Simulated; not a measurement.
# Atoms in NaAsF₆

NaAsF₆, cubic, space group Fm3̄m (No. 225), with a = 7.868 Å. Cell and atoms were relaxed with LDA.

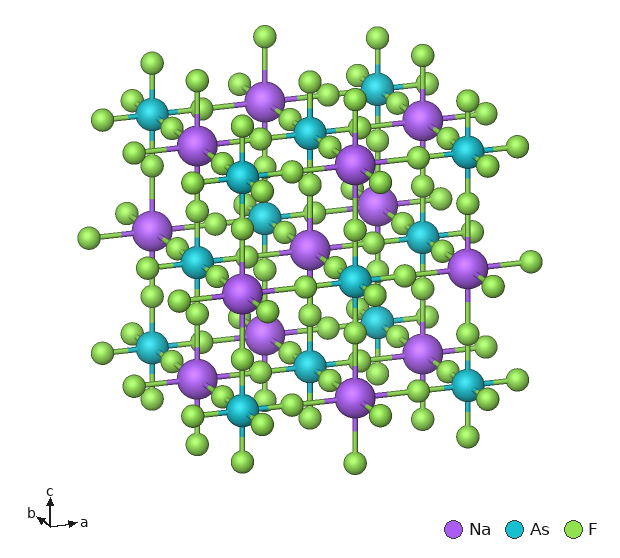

Atoms beyond the cell are drawn where they complete the neighbours of those inside.

## Questions

1. By how many F atoms is Na surrounded, and in which shape?
2. By how many F atoms is As surrounded, and in which shape?
3. And seen from F: to which atoms is it bound?

## Answers

1. Six F, at the corners of a regular octahedron, 2.20 Å away.
2. Six F, at the corners of a regular octahedron, 1.73 Å away.
3. To one As and one Na.

The structure is taken as given: this run doesn't tell whether it is the form that the compound takes at room conditions.

Measured cost: 6.8 s on 4 threads of Intel Xeon Platinum 8488C (Sapphire Rapids), shared host (cell relaxation, LDA, NaAsF6, 8 atoms, k-mesh 6×6×6, cutoff 420 eV).
